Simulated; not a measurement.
## K_i (6-fold void) (0) in a 40-atom cell of KMgF3 (Pm-3m)

Aim: the structure, spin and electronic states of K_i (6-fold void) in KMgF3 (Pm-3m) with charge 0. The model is a cell of 40 host atoms with 1 K put in.

Method: plane-wave PAW DFT, PBE; relaxation and single points of a defect supercell.

### Step 1. Set-up

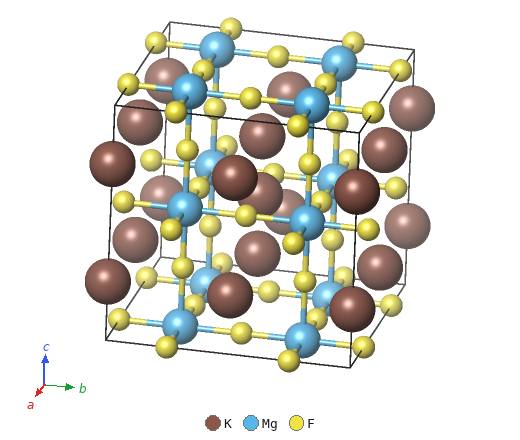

Start, viewed slightly off an axis; potassium brown, magnesium blue, fluorine yellow. Some periodic images of atoms are drawn too.

The cell holds 41 atoms: 9 K, 8 Mg and 24 F. Its edges and angles: a = 8.108 Å, b = 8.108 Å, c = 8.108 Å, α = 90.0°, β = 90.0°, γ = 90.0°. It derives from KMgF3 (space group Pm-3m). Nearest the centre at fractional (0.250, 0.250, 1.000): K41 at 0.00 Å, K6 at 2.03 Å, F23 at 2.03 Å, F15 at 2.03 Å, K1 at 2.03 Å, F5 at 2.03 Å, F3 at 2.03 Å, Mg2 at 2.87 Å.

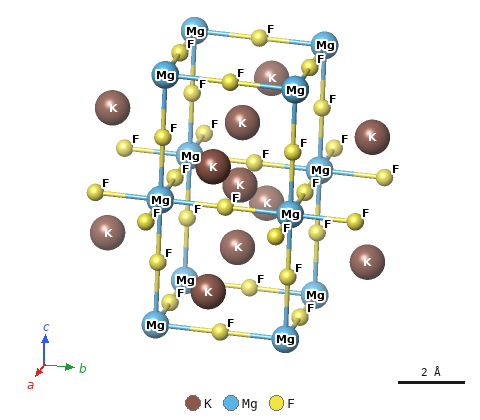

The atoms within 5 Å of the centre.

The host's dielectric constants go in as inputs: 2.07 for the electrons alone, 7.24 with the ions, computed on the host (DFPT, PBE).

The cell's shortest repeat is 8.1 Å.

Spin is on, and the cell's moment is fixed at 1 μB.

### Step 2. Relaxing the atoms, PBE

Random displacements of about 0.03 Å break the site symmetry at the start, so that the relaxation can reach a distorted minimum if there is one. Forces are taken at the zone centre alone. The electron count is odd, so at least one spin is unpaired; this run locks the moment at 1 μB.

The input, q0_M1.relax/input.yaml:

```yaml
crystal:
  lattice:
    - [8.10771177, 0.0, 0.0]
    - [0.0, 8.10771177, 0.0]
    - [0.0, 0.0, 8.10771177]
  atoms:
    - { symbol: K, position: [0.25, 0.25, 0.25] }
    - { symbol: Mg, position: [0.0, 0.0, 0.0] }
    - { symbol: F, position: [0.0, 0.25, 0.0] }
    - { symbol: F, position: [0.0, 0.0, 0.25] }
    - { symbol: F, position: [0.25, 0.0, 0.0] }
    - { symbol: K, position: [0.25, 0.25, 0.75] }
    - { symbol: Mg, position: [0.0, 0.0, 0.5] }
    - { symbol: F, position: [0.0, 0.25, 0.5] }
    - { symbol: F, position: [0.0, 0.0, 0.75] }
    - { symbol: F, position: [0.25, 0.0, 0.5] }
    - { symbol: K, position: [0.25, 0.75, 0.25] }
    - { symbol: Mg, position: [0.0, 0.5, 0.0] }
    - { symbol: F, position: [0.0, 0.75, 0.0] }
    - { symbol: F, position: [0.0, 0.5, 0.25] }
    - { symbol: F, position: [0.25, 0.5, 0.0] }
    - { symbol: K, position: [0.25, 0.75, 0.75] }
    - { symbol: Mg, position: [0.0, 0.5, 0.5] }
    - { symbol: F, position: [0.0, 0.75, 0.5] }
    - { symbol: F, position: [0.0, 0.5, 0.75] }
    - { symbol: F, position: [0.25, 0.5, 0.5] }
    - { symbol: K, position: [0.75, 0.25, 0.25] }
    - { symbol: Mg, position: [0.5, 0.0, 0.0] }
    - { symbol: F, position: [0.5, 0.25, 0.0] }
    - { symbol: F, position: [0.5, 0.0, 0.25] }
    - { symbol: F, position: [0.75, 0.0, 0.0] }
    - { symbol: K, position: [0.75, 0.25, 0.75] }
    - { symbol: Mg, position: [0.5, 0.0, 0.5] }
    - { symbol: F, position: [0.5, 0.25, 0.5] }
    - { symbol: F, position: [0.5, 0.0, 0.75] }
    - { symbol: F, position: [0.75, 0.0, 0.5] }
    - { symbol: K, position: [0.75, 0.75, 0.25] }
    - { symbol: Mg, position: [0.5, 0.5, 0.0] }
    - { symbol: F, position: [0.5, 0.75, 0.0] }
    - { symbol: F, position: [0.5, 0.5, 0.25] }
    - { symbol: F, position: [0.75, 0.5, 0.0] }
    - { symbol: K, position: [0.75, 0.75, 0.75] }
    - { symbol: Mg, position: [0.5, 0.5, 0.5] }
    - { symbol: F, position: [0.5, 0.75, 0.5] }
    - { symbol: F, position: [0.5, 0.5, 0.75] }
    - { symbol: F, position: [0.75, 0.5, 0.5] }
    - { symbol: K, position: [0.25, 0.25, 1.0] }
  host:
    repeats: [2, 2, 2]
    atoms:
      - { symbol: K, position: [0.5, 0.5, 0.5] }
      - { symbol: Mg, position: [0.0, 0.0, 0.0] }
      - { symbol: F, position: [0.0, 0.5, 0.0] }
      - { symbol: F, position: [0.0, 0.0, 0.5] }
      - { symbol: F, position: [0.5, 0.0, 0.0] }
basis:
  ecutwfc: 420
  xc_grid: 2
hamiltonian:
  xc: pbe
kpoints:
  mp_grid: { grid: [1, 1, 1] }
magnetization:
  spin_polarized: true
  initial_magnetization: 1
  spin_locking: { lock_magnetization: hard }
scf:
  occupations: { method: fixed }
  max_iter: 80
output:
  forces: true
  charged_corrections:
    epsilon: 2.07
    static_epsilon: 7.24
    defect_position: [0.25, 0.25, 1.0]
relax:
  f_tol: 0.02
  max_steps: 80
  random_displacement: { amplitude: 0.03, seed: 8226 }
checkpoint:
  write: "../q0_M1.relax.run"
  compress: false
  write_wavefunctions: true
  write_every: 100000
```

Run with:

```bash
$ dft run input.yaml --threads 2 --pin off --max-ram 3768MiB --backend cpu --events-out ev --progress --plain --runs-dir out
```

Numbers of over 12 decimals in the logs are rounded to 6 here.

The program printed:

```text
[... repeated set-up lines and file paths are left out, and long positions are rounded to six places ...]
Engine: dft, aarch64-unknown-linux-gnu
Pseudopotentials: kind: paw
Pseudopotential: K, paw, valence charge 9, recommended cutoff 420 eV (normal), K.paw
Pseudopotential: Mg, paw, valence charge 10, recommended cutoff 420 eV (normal), Mg.paw
Pseudopotential: F, paw, valence charge 7, recommended cutoff 420 eV (normal), F.paw
Functional definition: PBE
  parameter kappa = 0.804
  parameter beta = 0.066725
  exchange = pbe_x(kappa = kappa, mu = beta*pi^2/3)
  correlation = pbe_c(beta = beta)
Crystal: 41 atoms, lattice volume = 532.960 Å³
Basis set: ecut = 420 eV, 10395 PW (Γ), exchange–correlation on 120×120×120 points (8 copies of the dense FFT grid, shifted against one another)
Bands: 206, of which v1, the nominal top of the filled ones, is band 165 counted from 1 (164 counted from 0)
Symmetry: 1 space group operations
k-points: 1
Non-local potential: K, projectors of the file, l = 0: 3, l = 1: 2, l = 2: 2
Non-local potential: Mg, projectors of the file, l = 0: 3, l = 1: 2, l = 2: 1
Non-local potential: F, projectors of the file, l = 0: 2, l = 1: 2, l = 2: 1
PAW form: soft (Blöchl's): semilocal exchange-correlation on the pseudo side does not see the compensation charge
PAW one-centre angular grid: K, 110 points (default); XC on 64 Gauss nodes
PAW one-centre angular grid: Mg, 110 points (default); XC on 64 Gauss nodes
PAW one-centre angular grid: F, 110 points (default); XC on 64 Gauss nodes
Initial density: superposition of atomic densities (chi_scale 0.1, normalization cell, long waves kept (reshape's long-wave potential 0.35 eV rms))
Starting moments: Σ|m| = 1 μB on 41 of 41 sites
Initial wavefunctions: pseudopotential atomic-orbital guess
Functional: x = pbe(κ = 0.804, μ = 0.219515), c = pbe(β = 0.066725)
SCF iter   1: F=—  HF=-48724.976630 eV  |F-HF|=—  |Δ(HF+E_count)|=         —  Δρ=8.40e-2 (↑8.15e-2 ↓8.40e-2)  dr2=1.68e2  dr2_m=1.50e-1  M=1.000 μB ∫|m|=1.064 μB  β_m=0.30  ethr=3.10e-3  ⟨swp⟩=7.0  Hψ=1514  notcnv=0  defer=74
preconditioner: auto → Resta (q_TF=auto, 2.518 Å⁻¹)  ε∞=3.5  [insulator: Δε(μ)=0.011 eV  Ē_g=16.029 eV  n_scr=146 (ndim 8)  ℏωp=25.3 eV  f_vac=0.000  ε∞_Penn≈3.5]
spin=Collinear: Resta preconditioning applied to the charge; magnetization (m = ρ↑ − ρ↓) channel mixes plain (no charge-response kernel on spin).
SCF iter   2: F=—  HF=-48691.265591 eV  |F-HF|=—  |Δ(HF+E_count)|=    3.37e1  Δρ=3.31e-2 (↑3.31e-2 ↓3.06e-2)  dr2=2.94e1  dr2_m=1.57e-1  M=1.000 μB ∫|m|=1.088 μB  β_m=0.38  ethr=3.10e-3  ⟨swp⟩=4.0  Hψ=915  notcnv=0  defer=78
SCF iter   3: F=—  HF=-48683.929319 eV  |F-HF|=—  |Δ(HF+E_count)|=    7.34e0  Δρ=1.47e-2 (↑1.39e-2 ↓1.47e-2)  dr2=4.72e0  dr2_m=5.38e-2  M=1.000 μB ∫|m|=1.024 μB  β_m=0.51  ethr=3.10e-3  ⟨swp⟩=3.5  Hψ=772  notcnv=0  defer=78
SCF iter   4: F=—  HF=-48682.698141 eV  |F-HF|=—  |Δ(HF+E_count)|=    1.23e0  Δρ=5.90e-3 (↑5.40e-3 ↓5.90e-3)  dr2=6.87e-1  dr2_m=2.10e-3  M=1.000 μB ∫|m|=1.019 μB  β_m=0.58  ethr=1.43e-3  ⟨swp⟩=3.0  Hψ=667  notcnv=0  defer=78
SCF iter   5: F=—  HF=-48682.595159 eV  |F-HF|=—  |Δ(HF+E_count)|=   1.03e-1  Δρ=2.32e-3 (↑2.32e-3 ↓2.31e-3)  dr2=7.20e-2  dr2_m=1.95e-3  M=1.000 μB ∫|m|=1.025 μB  β_m=0.68  ethr=2.09e-4  ⟨swp⟩=2.5  Hψ=658  notcnv=0  defer=78
SCF iter   6: F=—  HF=-48682.611354 eV  |F-HF|=—  |Δ(HF+E_count)|=   1.62e-2  Δρ=9.43e-4 (↑9.43e-4 ↓9.04e-4)  dr2=1.08e-2  dr2_m=2.20e-4  M=1.000 μB ∫|m|=1.022 μB  β_m=0.70  ethr=2.19e-5  ⟨swp⟩=2.5  Hψ=656  notcnv=0  defer=79
SCF iter   7: F=—  HF=-48682.614325 eV  |F-HF|=—  |Δ(HF+E_count)|=   2.97e-3  Δρ=2.40e-4 (↑2.40e-4 ↓2.14e-4)  dr2=7.74e-4  dr2_m=2.80e-5  M=1.000 μB ∫|m|=1.020 μB  β_m=0.80  ethr=3.28e-6  ⟨swp⟩=2.0  Hψ=602  notcnv=0  defer=79
SCF iter   8: F=—  HF=-48682.616382 eV  |F-HF|=—  |Δ(HF+E_count)|=   2.06e-3  Δρ=9.55e-5 (↑9.55e-5 ↓8.36e-5)  dr2=9.43e-5  dr2_m=4.31e-6  M=1.000 μB ∫|m|=1.020 μB  β_m=0.74  ethr=2.35e-7  ⟨swp⟩=2.0  Hψ=679  notcnv=0  defer=79
SCF iter   9: F=—  HF=-48682.616399 eV  |F-HF|=—  |Δ(HF+E_count)|=   1.69e-5  Δρ=3.42e-5 (↑3.42e-5 ↓3.10e-5)  dr2=1.37e-5  dr2_m=7.18e-7  M=1.000 μB ∫|m|=1.020 μB  β_m=0.71  ethr=2.87e-8  ⟨swp⟩=2.0  Hψ=589  notcnv=0  defer=79
SCF iter  10: F=—  HF=-48682.616403 eV  |F-HF|=—  |Δ(HF+E_count)|=   3.42e-6  Δρ=1.04e-5 (↑1.04e-5 ↓7.59e-6)  dr2=1.32e-6  dr2_m=9.64e-8  M=1.000 μB ∫|m|=1.020 μB  β_m=0.86  ethr=3.04e-9  ⟨swp⟩=3.5  Hψ=1014  notcnv=0
SCF iter  11: F=-48682.616403 eV  HF=-48682.616403 eV  |F-HF|=5.73e-9  |Δ(HF+E_count)|=   8.75e-7  Δρ=2.02e-6 (↑2.02e-6 ↓1.90e-6)  dr2=6.85e-8  dr2_m=1.86e-10  M=1.000 μB ∫|m|=1.020 μB  ethr=4.01e-10  ⟨swp⟩=3.5  Hψ=955  notcnv=0
SCF 1 converged in 11 iterations: F = -48682.616403 eV  dr2 = 6.85e-8
  greatest PAW one-centre occupation: 1.000 electrons in one spin orbital (limit 2), on the Mg atom at site 31 (counted from 0), in its partial waves of l = 0
relax step   1: F+E_penalty+E_count = -48682.61640341 eV  Δ(F+E_penalty+E_count) = +0.000e0 eV  max|allowed force component| = 1.254e1 eV/Å  Δτ_max = 0.0000 Å  (11 SCF iters, dr2 threshold 1.00e-5 eV, accepted)
[... the SCF cycles and remarks between the steps are left out from here to the last step ...]
relax step   2: F+E_penalty+E_count = -48686.52584926 eV  Δ(F+E_penalty+E_count) = -3.909e0 eV  max|allowed force component| = 5.812e0 eV/Å  Δτ_max = 0.1950 Å  (6 SCF iters, dr2 threshold 1.00e-4 eV, accepted)
relax step   3: F+E_penalty+E_count = -48689.17676371 eV  Δ(F+E_penalty+E_count) = -2.651e0 eV  max|allowed force component| = 2.347e0 eV/Å  Δτ_max = 0.1963 Å  (6 SCF iters, dr2 threshold 1.00e-4 eV, accepted)
relax step   4: F+E_penalty+E_count = -48689.88734539 eV  Δ(F+E_penalty+E_count) = -7.106e-1 eV  max|allowed force component| = 3.532e-1 eV/Å  Δτ_max = 0.2000 Å  (6 SCF iters, dr2 threshold 1.00e-4 eV, accepted)
relax step   5: F+E_penalty+E_count = -48689.95591924 eV  Δ(F+E_penalty+E_count) = -6.857e-2 eV  max|allowed force component| = 3.027e-1 eV/Å  Δτ_max = 0.2000 Å  (6 SCF iters, dr2 threshold 7.80e-6 eV, accepted)
relax step   6: F+E_penalty+E_count = -48690.04998070 eV  Δ(F+E_penalty+E_count) = -9.406e-2 eV  max|allowed force component| = 5.241e-1 eV/Å  Δτ_max = 0.2000 Å  (7 SCF iters, dr2 threshold 5.73e-6 eV, accepted)
relax step   7: F+E_penalty+E_count = -48690.20825469 eV  Δ(F+E_penalty+E_count) = -1.583e-1 eV  max|allowed force component| = 3.515e-1 eV/Å  Δτ_max = 0.1949 Å  (5 SCF iters, dr2 threshold 1.00e-4 eV, accepted)
relax step   8: F+E_penalty+E_count = -48690.31638109 eV  Δ(F+E_penalty+E_count) = -1.081e-1 eV  max|allowed force component| = 2.452e-2 eV/Å  Δτ_max = 0.1232 Å  (6 SCF iters, dr2 threshold 5.56e-5 eV, accepted)
relax step   9: F+E_penalty+E_count = -48690.31638317 eV  Δ(F+E_penalty+E_count) = -2.076e-6 eV  max|allowed force component| = 2.458e-2 eV/Å  Δτ_max = 0.0000 Å  (4 SCF iters, accepted)
SCF iter   1: F=—  HF=-48690.317275 eV  |F-HF|=—  |Δ(HF+E_count)|=         —  Δρ=4.55e-4 (↑4.55e-4 ↓4.39e-4)  dr2=3.12e-3  dr2_m=4.29e-6  M=1.000 μB ∫|m|=1.016 μB  β_m=0.30  ethr=6.25e-6  ⟨swp⟩=6.5  Hψ=843  notcnv=0  defer=78
SCF iter   2: F=—  HF=-48690.316642 eV  |F-HF|=—  |Δ(HF+E_count)|=   6.33e-4  Δρ=3.03e-4 (↑3.03e-4 ↓2.93e-4)  dr2=1.37e-3  dr2_m=2.10e-6  M=1.000 μB ∫|m|=1.016 μB  β_m=0.58  ethr=9.49e-7  ⟨swp⟩=2.0  Hψ=494  notcnv=0  defer=76
SCF iter   3: F=—  HF=-48690.316197 eV  |F-HF|=—  |Δ(HF+E_count)|=   4.46e-4  Δρ=4.37e-5 (↑4.34e-5 ↓4.37e-5)  dr2=1.87e-5  dr2_m=3.93e-8  M=1.000 μB ∫|m|=1.016 μB  β_m=0.75  ethr=4.15e-7  ⟨swp⟩=2.0  Hψ=612  notcnv=0  defer=76
SCF iter   4: F=—  HF=-48690.317515 eV  |F-HF|=—  |Δ(HF+E_count)|=   1.32e-3  Δρ=1.32e-5 (↑1.31e-5 ↓1.32e-5)  dr2=2.54e-6  dr2_m=1.10e-9  M=1.000 μB ∫|m|=1.016 μB  β_m=0.71  ethr=5.69e-9  ⟨swp⟩=2.0  Hψ=652  notcnv=0  defer=66
SCF iter   5: F=—  HF=-48690.317515 eV  |F-HF|=—  |Δ(HF+E_count)|=   2.93e-7  Δρ=4.78e-6 (↑4.78e-6 ↓4.74e-6)  dr2=3.82e-7  dr2_m=2.49e-10  M=1.000 μB ∫|m|=1.016 μB  β_m=0.72  ethr=7.72e-10  ⟨swp⟩=2.0  Hψ=593  notcnv=0  defer=66
SCF iter   6: F=-48690.317515 eV  HF=-48690.317515 eV  |F-HF|=1.20e-8  |Δ(HF+E_count)|=   1.10e-8  Δρ=1.31e-6 (↑1.29e-6 ↓1.31e-6)  dr2=3.44e-8  dr2_m=4.27e-11  M=1.000 μB ∫|m|=1.016 μB  ethr=3.04e-11  ⟨swp⟩=3.5  Hψ=1063  notcnv=0
SCF 10 converged in 6 iterations: F = -48690.317515 eV  dr2 = 3.44e-8
relax step  10: F+E_penalty+E_count = -48690.31751482 eV  Δ(F+E_penalty+E_count) = -1.132e-3 eV  max|allowed force component| = 5.256e-3 eV/Å  Δτ_max = 0.0117 Å  (6 SCF iters, accepted)
NSCF: frozen V_eff on 1 k-points
the band table was solved once a step of the walk had ended and its energy, with any forces and stress, was formed, with the checks that follow a solve (1802 applications of the Hamiltonian). They found nothing against the state; [...]
SCF converged after 6 iterations
Stability checked in part: among states of this total moment the steps that led to this state did not find it unstable. No probe was made; neither looks for a lower state of another moment (fixed_total_moment; see scf.lower_state_search)
Magnetization: 1.0000 μB (165.0000 up, 164.0000 down)
Absolute magnetization: 1.0193 μB (∫|ρ↑−ρ↓|, with the PAW one-centre terms)
Spin contamination: 0.0002 ħ² per cell (⟨S²⟩ above its minimum at these occupations)
Per-site moments (μB) at R_I (Å): [(0.00434017, 0.981643), (0.00824226, 0.816000), (0.00326959, 0.864467), [... 38 left out ...]
Free energy (F): -48690.317515 eV
Harris-Foulkes:  -48690.317515 eV  (|F-HF|=1.20e-8)
Internal energy: -48690.317515 eV  (E = F + TS)
E sigma→0 (E₀):  -48690.317515 eV
Fermi energy:    9.731465 (↑ 9.731465, ↓ 2.776083) eV
--- Per-component energies (eV) ---
  E_band       = -4094.495678
  E_kinetic    = 7912.804351
  E_local      = -30306.065197  (includes V_loc(G=0)·N_el)
  E_nonlocal   = 2636.520408
  E_hartree    = 11007.628027
  E_xc         = -3395.122506
  E_vxc        = -4279.379209  (∫ρ·V_xc dr)
  E_paw        = -14192.476459  (= ΣΔE_a)
  E_vpaw       = -2073.686242  (= ΣTr[D̂ρ^β])
  E_aug_tail   = 0.049958  (compensation charges beyond the density's cutoff)
  E_ewald      = -22353.656097
  E_smearing   = -0.000000  (= −TS)
  E_closure    = -0.000000  (closes the sum)
  Σ components = -48690.317515   (vs F -48690.317515, Δ=0.00e0)
--- Forces (eV/Å), atoms counted from 1 ---
  atom   1  K      0.00006459    -0.00008205     0.00525186
  atom   2  Mg    -0.00055821    -0.00042194    -0.00178800
  atom   3  F      0.00042737    -0.00000919    -0.00132904
  [... 1 atom left out ...]
  atom   5  F     -0.00004076     0.00035486    -0.00145053
  atom   6  K      0.00008697     0.00030877     0.00057616
  [... 5 atoms left out ...]
  atom  12  Mg    -0.00088286     0.00038580    -0.00177333
  [... 2 atoms left out ...]
  atom  15  F     -0.00003612    -0.00048345    -0.00097893
  [... 7 atoms left out ...]
  atom  23  F     -0.00046461    -0.00006975    -0.00111176
  [... 8 atoms left out ...]
  atom  32  Mg     0.00078813     0.00075460    -0.00191192
  [... 8 atoms left out ...]
  atom  41  K     -0.00042267    -0.00060135    -0.00346368
  max |Σ_I F_I| component: 1.59e-4 eV/Å
--- Band table (eV) ---
  k-point 0 ↑: bands = ["-68.2032", "-68.2030", "-68.2030", "-68.2028", [... 198 left out ...] "15.4423", "15.4423", "15.5958", "15.7108"]
  k-point 0 ↓: bands = ["-68.1936", "-68.1934", "-68.1934", "-68.1933", [... 198 left out ...] "15.4849", "15.4849", "15.6610", "15.7416"]
--- Relaxed structure (10 steps of the walk, 10 accepted, 0 SCFs on fresh bases) ---
  F+E_penalty+E_count = -48690.31751482 eV   max|allowed force component| = 5.256e-3 eV/Å
  atoms:
    - { symbol: K, position: [0.250130, 0.250239, 0.395391] }
    - { symbol: Mg, position: [-0.006922, -0.006814, -0.008205] }
    - { symbol: F, position: [-0.014014, 0.250266, -0.034115] }
    [... 1 atom left out ...]
    - { symbol: F, position: [0.250160, -0.013903, -0.034088] }
    - { symbol: K, position: [0.250138, 0.250201, 0.744598] }
    [... 5 atoms left out ...]
    - { symbol: Mg, position: [-0.006928, 0.507354, -0.008231] }
    [... 2 atoms left out ...]
    - { symbol: F, position: [0.250160, 0.514467, -0.034164] }
    [... 7 atoms left out ...]
    - { symbol: F, position: [0.514355, 0.250271, -0.034141] }
    [... 8 atoms left out ...]
    - { symbol: Mg, position: [0.507253, 0.507362, -0.008241] }
    [... 8 atoms left out ...]
    - { symbol: K, position: [0.250191, 0.250321, 1.093718] }
```

It took 71 s on 2 threads of Arm Neoverse V2, shared host; peak memory 0.94 GiB.

Relaxation path:

| step | energy less that of the first step (eV) | largest force component (eV/Å) |
| --- | --- | --- |
| 1 | 0.0000 | 12.5428 |
| 2 | -3.9094 | 5.8123 |
| 3 | -6.5604 | 2.3467 |
| 4 | -7.2709 | 0.3532 |
| 5 | -7.3395 | 0.3027 |
| 6 | -7.4336 | 0.5241 |
| 7 | -7.5919 | 0.3515 |
| 8 | -7.7000 | 0.0245 |
| 9 | -7.7000 | 0.0246 |
| 10 | -7.7011 | 0.0053 |

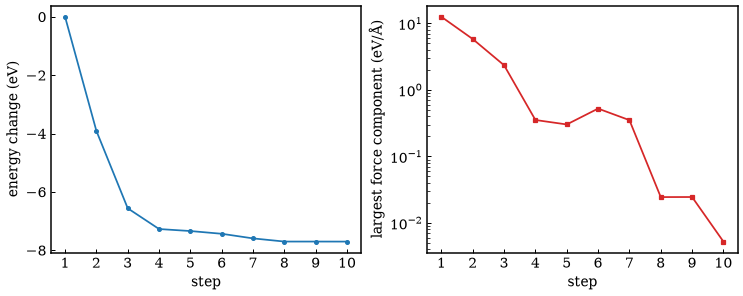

Energy and largest force along the relaxation.

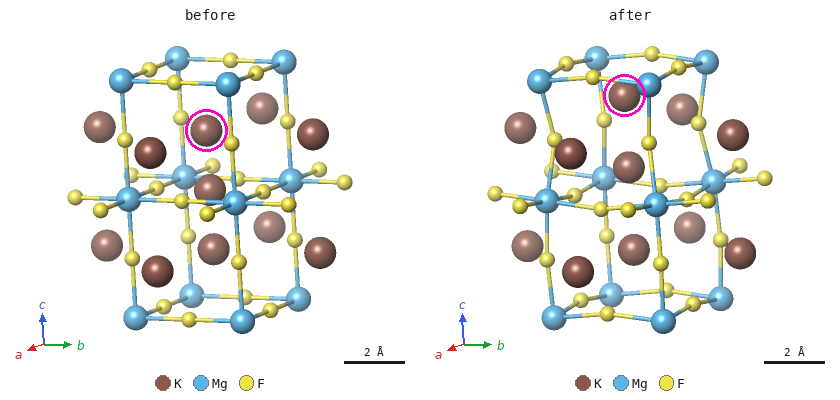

Before and after: the atoms that start within 5 Å of the centre. K1, which moves most, is ringed if it is among them.

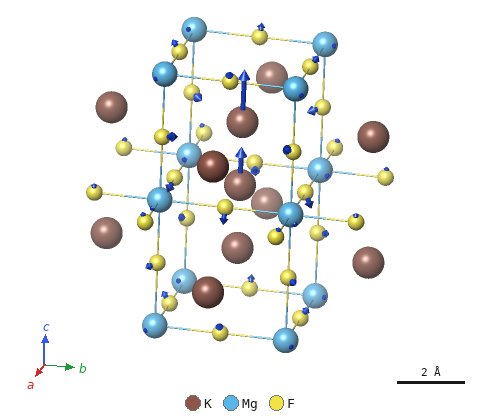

Displacements in the relaxation from the typed sites near the centre, exaggerated, the mean shift taken out; the longest in the cell stands for 1.17 Å.

The atoms that moved most (Å, from the sites as typed, ahead of the random displacement, the mean shift of all atoms taken out):

```
atom      dx      dy      dz  length
  K1   0.000   0.000   1.172   1.172
 K41   0.000   0.000   0.753   0.753
 F34  -0.230  -0.230  -0.050   0.328
 F14   0.230  -0.229  -0.049   0.328
 F24  -0.229   0.230  -0.049   0.328
  F4   0.229   0.229  -0.049   0.328
 F15   0.000   0.115  -0.283   0.306
 F23   0.115   0.000  -0.283   0.306
```

The largest force component ends at 0.0053 eV/Å, within the tolerance of 0.02 eV/Å. The energy fell by 7.70 eV, counted from the randomly displaced start.

Neighbours of K41 at the end:

```csv
atom,distance (Å)
F15,2.379
F23,2.379
F3,2.380
F5,2.380
K1,2.446
F34,2.821
F14,2.821
F24,2.821
F4,2.822
K6,2.831
```

(Part 1 of 2 ends here.)

[Logs are printed without paths, hosts, clocks, repeated set-up lines and the standing remarks that a program may print on its own settings, such as how far it seeks lower states.]

[Hosts, paths, dates, database ids (printed as entryN), source tags and the programs' standing remarks are cut or masked in the printed files.]

[A defect's name tells the site on which it was built; relaxed atoms can leave that site.]

[For some hosts the program warned that the k-mesh of the response run may be too coarse for force constants and the static dielectric constant; such warnings are not shown here.]
